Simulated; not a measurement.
# H5OPSSi: a spread of methods and bases, part 2 of 2

Gaussian basis; the settings change from run to run.

## Step 7: BLYP/def2-TZVPD

Contents of in.yaml:

```yaml
crystal:
  periodic: [false, false, false]
  atoms:
    - {symbol: O, position_ang: [-1.618320, 0.583501, 0.529839]}
    - {symbol: Si, position_ang: [-0.037650, 0.212388, 0.272961]}
    - {symbol: P, position_ang: [0.151265, -1.703794, -0.889306]}
    - {symbol: S, position_ang: [0.981988, 1.637303, -0.950498]}
    - {symbol: H, position_ang: [-2.153068, 0.777617, -0.242749]}
    - {symbol: H, position_ang: [0.548543, 0.190434, 1.631561]}
    - {symbol: H, position_ang: [-0.291620, -2.488690, 0.208892]}
    - {symbol: H, position_ang: [1.526143, -1.853909, -0.566992]}
    - {symbol: H, position_ang: [0.981319, 2.598850, -0.010911]}
basis:
  gaussian: {orbitals: def2-TZVPD}
hamiltonian: {xc: {name: BLYP}}
output: {forces: true}
```

Launch:

```
dft run in.yaml --threads 2 --pin off --events-out ev --progress --plain --max-ram 4352MiB
```

The program printed, cut to the lines that bear on the results:

```text
Functional definition: BLYP
  name "BLYP"
  cite "Becke, Phys. Rev. A 38, 3098 (1988) doi:10.1103/PhysRevA.38.3098"
  cite "Lee, Yang & Parr, Phys. Rev. B 37, 785 (1988) doi:10.1103/PhysRevB.37.785"
[...]
1282 factors; their error is unknown
[...]
mean field -30133.69706663 eV, -1107.3929418452 hartree, gradient 3.4e-5 eV, S^2 0.000000; 0 other end points of the search recorded, 0 dependent functions left out
[...]
reference -30133.69748413 eV, -1107.3929571880 hartree; 29, 29 occupied and 188, 188 virtual orbitals, 1282 factors
Total energy: -30133.69748413 eV, -1107.3929571880 hartree
Atom 0 at    -1.618320     0.583501     0.529839 Å, force    -0.359628     0.036301     0.582561 eV/Å
Atom 1 at    -0.037650     0.212388     0.272961 Å, force     0.440170    -0.176754     0.270881 eV/Å
Atom 2 at     0.151265    -1.703794    -0.889306 Å, force    -0.069449    -0.245030    -0.343613 eV/Å
Atom 3 at     0.981988     1.637303    -0.950498 Å, force     0.252769     0.185907    -0.450260 eV/Å
Atom 4 at    -2.153068     0.777617    -0.242749 Å, force    -0.410106     0.140786    -0.459305 eV/Å
Atom 5 at     0.548543     0.190434     1.631561 Å, force     0.008987     0.010016     0.092225 eV/Å
Atom 6 at    -0.291620    -2.488690     0.208892 Å, force    -0.045991    -0.116332     0.114884 eV/Å
Atom 7 at     1.526143    -1.853909    -0.566992 Å, force     0.163601    -0.056665     0.027180 eV/Å
Atom 8 at     0.981319     2.598850    -0.010911 Å, force     0.019646     0.221770     0.165448 eV/Å
Dipole moment:    -0.066626     0.028414     0.042755 e Å
```

Run time: 5.5 s. Hardware: 2 threads of Arm Neoverse V1, shared host.

Largest force 0.686 eV/Å, dipole 0.40 D.

## Step 8: RPA/aug-cc-pVTZ

Set apart from the defaults: charge -1, multiplicity 2, restricted open-shell orbitals, high accuracy, the search for lower states set to off.

in.yaml: that of step 7 with these lines changed.

```diff
@@ -13,4 +13,8 @@
 basis:
-  gaussian: {orbitals: def2-TZVPD}
-hamiltonian: {xc: {name: BLYP}}
-output: {forces: true}
+  gaussian: {orbitals: aug-cc-pVTZ}
+total_charge: -1
+magnetization: {spin_polarized: false, initial_magnetization: 1}
+hamiltonian: {xc: {name: HF}}
+correlation: {method: rpa}
+accuracy: high
+scf: {lower_state_search: off}
```

The command is unchanged.

The program printed, cut to the lines that bear on the results:

```text
Functional definition: HF
  name "HF"
  cite "Fock, Z. Phys. 61, 126 (1930) doi:10.1007/BF01340294"
  parent pbe
[...]
4809 factors; integrals over basis functions are off by at most 3.3e-9 eV
[...]
mean field -30071.75544271 eV, -1105.1166291516 hartree, gradient 7.1e-8 eV, S^2 0.750000; 0 other end points of the search recorded, 0 dependent functions left out
16 core orbitals not correlated: weight in the atoms' cores, before any rotation towards them, 1.000 or more for the frozen orbitals, at most 0.000 for the correlated occupied ones
reference -30071.75544271 eV, -1105.1166291516 hartree; 14, 13 occupied and 281, 282 virtual orbitals, 4809 factors
Total energy: -30095.74069612 eV, -1105.9980709568 hartree
Checks for a lower state left out: stability, starts, cluster_reference, orbital_swaps, neighbouring_geometries, increment
```

It took 2.3 min on 2 threads of Arm Neoverse V1, shared host; peak memory 3.5 GiB.

## Step 9: B97M-V/x2c-TZVPPall

Options: atoms shaken by 0.03 Å, a point charge of -1.00 e beside it.

Contents of in.yaml:

```yaml
crystal:
  periodic: [false, false, false]
  atoms:
    - {symbol: O, position_ang: [-1.623054, 0.571336, 0.485718]}
    - {symbol: Si, position_ang: [-0.040349, 0.219629, 0.232699]}
    - {symbol: P, position_ang: [0.170429, -1.685675, -0.888791]}
    - {symbol: S, position_ang: [0.985193, 1.607924, -0.974960]}
    - {symbol: H, position_ang: [-2.150234, 0.840960, -0.232776]}
    - {symbol: H, position_ang: [0.538157, 0.186607, 1.631993]}
    - {symbol: H, position_ang: [-0.340985, -2.489908, 0.239507]}
    - {symbol: H, position_ang: [1.499342, -1.839958, -0.572611]}
    - {symbol: H, position_ang: [1.036423, 2.597981, 0.032589]}
basis:
  gaussian: {orbitals: x2c-TZVPPall, point_charges: [{charge: -1.00, position_ang: [5.959, -0.359, -0.019]}]}
hamiltonian: {xc: {name: B97M-V}}
output: {forces: true}
```

Same command.

The program printed, cut to the lines that bear on the results:

```text
Functional definition: B97M-V
  name "B97M-V"
  cite "Mardirossian & Head-Gordon, J. Chem. Phys. 142, 074111 (2015) doi:10.1063/1.4907719"
  cite "Becke, J. Chem. Phys. 107, 8554 (1997) doi:10.1063/1.475007"
  cite "Vydrov & Van Voorhis, J. Chem. Phys. 133, 244103 (2010) doi:10.1063/1.3521275"
  # Of w^i u^j: cxij and so on, Table III.
[...]
  gx(w, u) = cx00 + cx01*u + cx02*u^2 + (cx10 + cx11*u)*w
  gss(w, u) = css00 + css02*u^2 + css10*w + (css32*w^3 + css42*w^4)*u^2
  gos(w, u) = cos00 + cos01*u + cos03*u^3 + cos10*w + cos32*w^3*u^2
[...]
      + integral(e_c_pw_mod_opposite_spin*gos(b97_w_opposite, b97_u_opposite)) + vv10(b, c)
1334 factors; their error is unknown
[...]
mean field -30196.02041267 eV, -1109.6832825679 hartree, gradient 4.2e-5 eV, S^2 0.000000; 0 other end points of the search recorded, 0 dependent functions left out
[...]
Total energy: -30196.02047028 eV, -1109.6832846850 hartree
Relativity: scalar
Atom 0 at    -1.623054     0.571336     0.485718 Å, force     0.540627    -0.325637     1.161615 eV/Å
Atom 1 at    -0.040349     0.219629     0.232699 Å, force     0.336452    -0.080530     0.846458 eV/Å
Atom 2 at     0.170429    -1.685675    -0.888791 Å, force    -1.330309    -0.659722     0.239201 eV/Å
Atom 3 at     0.985193     1.607924    -0.974960 Å, force     0.106834     1.365335     0.960764 eV/Å
Atom 4 at    -2.150234     0.840960    -0.232776 Å, force    -0.633180     0.353467    -1.090089 eV/Å
Atom 5 at     0.538157     0.186607     1.631993 Å, force    -0.294408     0.060633    -0.561542 eV/Å
Atom 6 at    -0.340985    -2.489908     0.239507 Å, force     0.405039     0.541053    -0.725453 eV/Å
Atom 7 at     1.499342    -1.839958    -0.572611 Å, force     0.926131    -0.122234     0.304049 eV/Å
Atom 8 at     1.036423     2.597981     0.032589 Å, force    -0.029861    -1.118876    -1.138216 eV/Å
Dipole moment:     0.187451     0.107143     0.002253 e Å
```

Run time: 17 s. Hardware: 2 threads of Arm Neoverse V1, shared host.

Largest force 1.673 eV/Å, dipole 1.04 D.

## Step 10: wB97M-V/6-31G*

This run has charge +1, multiplicity 2, atoms shaken by 0.15 Å, the search for lower states set to off.

Contents of in.yaml:

```yaml
crystal:
  periodic: [false, false, false]
  atoms:
    - {symbol: O, position_ang: [-1.720347, 0.788519, 0.661664]}
    - {symbol: Si, position_ang: [-0.347842, 0.197304, 0.323653]}
    - {symbol: P, position_ang: [0.097036, -1.478659, -0.745665]}
    - {symbol: S, position_ang: [0.924199, 1.346645, -1.195113]}
    - {symbol: H, position_ang: [-1.944881, 0.760147, -0.134222]}
    - {symbol: H, position_ang: [0.298062, 0.296201, 1.487898]}
    - {symbol: H, position_ang: [-0.190307, -2.778605, 0.034167]}
    - {symbol: H, position_ang: [1.681565, -1.813441, -0.547039]}
    - {symbol: H, position_ang: [0.845209, 2.542640, 0.136081]}
basis:
  gaussian: {orbitals: "6-31G*"}
total_charge: 1
magnetization: {spin_polarized: true, initial_magnetization: 1}
hamiltonian: {xc: {name: wB97M-V}}
scf: {lower_state_search: off}
output: {forces: true}
```

The command is unchanged.

The program printed, cut to the lines that bear on the results:

```text
Functional definition: wB97M-V
  name "wB97M-V"
  cite "Mardirossian & Head-Gordon, J. Chem. Phys. 144, 214110 (2016) doi:10.1063/1.4952647"
  cite "Becke, J. Chem. Phys. 107, 8554 (1997) doi:10.1063/1.475007"
  cite "Vydrov & Van Voorhis, J. Chem. Phys. 133, 244103 (2010) doi:10.1063/1.3521275"
  # Of w^i u^j: cxij and so on, Table III.
[...]
  gx(w, u) = 1 - cx + cx01*u + cx10*w
  gss(w, u) = css00 + css04*u^4 + css10*w + css20*w^2 + css43*w^4*u^3
  gos(w, u) = cos00 + cos10*w + (cos20 + cos21*u)*w^2 + (cos60 + cos61*u)*w^6
[...]
      + integral(e_c_pw_mod_opposite_spin*gos(b97_w_opposite, b97_u_opposite)) + vv10(b, c)
[...]
782 factors; integrals over basis functions are off by at most 9.1e-4 eV
250 factors; integrals over basis functions are off by at most 5.6e-6 eV
[...]
Atom 0 at    -1.720347     0.788519     0.661664 Å, force     0.069511     0.999429    10.377045 eV/Å
Atom 1 at    -0.347842     0.197304     0.323653 Å, force     4.696864     2.123515    -0.274995 eV/Å
Atom 2 at     0.097036    -1.478659    -0.745665 Å, force     3.082233    -7.066537    -0.580622 eV/Å
Atom 3 at     0.924199     1.346645    -1.195113 Å, force    -1.035593     2.307762     4.050702 eV/Å
Atom 4 at    -1.944881     0.760147    -0.134222 Å, force    -6.465261     0.870047   -11.769825 eV/Å
Atom 5 at     0.298062     0.296201     1.487898 Å, force     2.087719    -0.090164     3.181055 eV/Å
Atom 6 at    -0.190307    -2.778605     0.034167 Å, force    -0.186669     1.901341    -1.035070 eV/Å
Atom 7 at     1.681565    -1.813441    -0.547039 Å, force    -2.642125     1.217920    -0.786380 eV/Å
Atom 8 at     0.845209     2.542640     0.136081 Å, force     0.393320    -2.263313    -3.161910 eV/Å
Dipole moment:     0.149759    -0.446082    -0.047277 e Å
Checks for a lower state left out: stability, starts, cluster_reference, orbital_swaps, neighbouring_geometries, increment
```

It took 14 s on 2 threads of Arm Neoverse V1, shared host.

Largest force 13.457 eV/Å, ⟨S²⟩ 0.760.

## Step 11: All runs side by side

```csv
level,charge,multiplicity,geometry,functions,energy (eV),time
HF/6-31++G**,0,1,relaxed,118,-30068.914,6 s
rPW86-PBE/pcseg-2,-1,2,relaxed,202,-30165.039,33 s
wB97M-V/def2-mTZVPP,0,1,"relaxed, point charge",130,-30131.692,1.7 min
B97M-V/cc-pVTZ,1,2,relaxed,202,-30117.458,56 s
SPW92/def2-TZVPP,0,1,relaxed,227,-30015.895,1.9 s
BLYP/def2-TZVPD,0,1,relaxed,217,-30133.697,5.5 s
RPA/aug-cc-pVTZ,-1,2,relaxed,311,-30095.741,2.3 min
B97M-V/x2c-TZVPPall,0,1,"shaken, point charge",227,-30196.020,17 s
wB97M-V/6-31G*,1,2,shaken,82,-30113.651,14 s
```

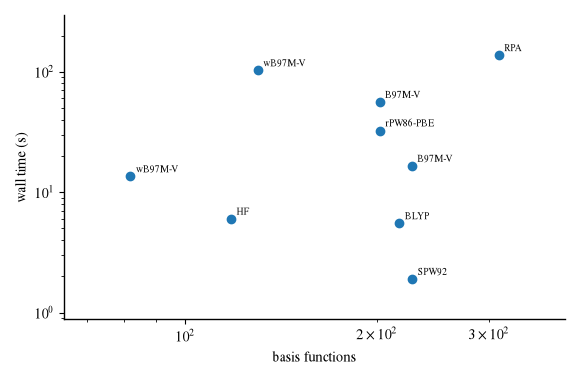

Wall time against the number of basis functions (shared host).

## Step 12: Results

This closing draws on all 2 parts.

| quantity | value |
| --- | --- |
| runs | 9 |
| quickest | SPW92/def2-TZVPP, 1.9 s |
| slowest | RPA/aug-cc-pVTZ, 2.3 min |
| spread of total energies, same state and geometry | 117.8 eV |
| dipole, same state and geometry | 0.40 to 0.65 D |

In words: RPA/aug-cc-pVTZ took 72 times as long as SPW92/def2-TZVPP. The jobs differ in tasks and options as well as level. Total energies at one charge and spin differ by 118 eV between levels, so only differences within one level mean anything. At the PBE0-D4/def2-TZVP geometry and in the same state, runs without warnings or point charges leave forces up to 1.09 eV/Å (HF/6-31++G**).
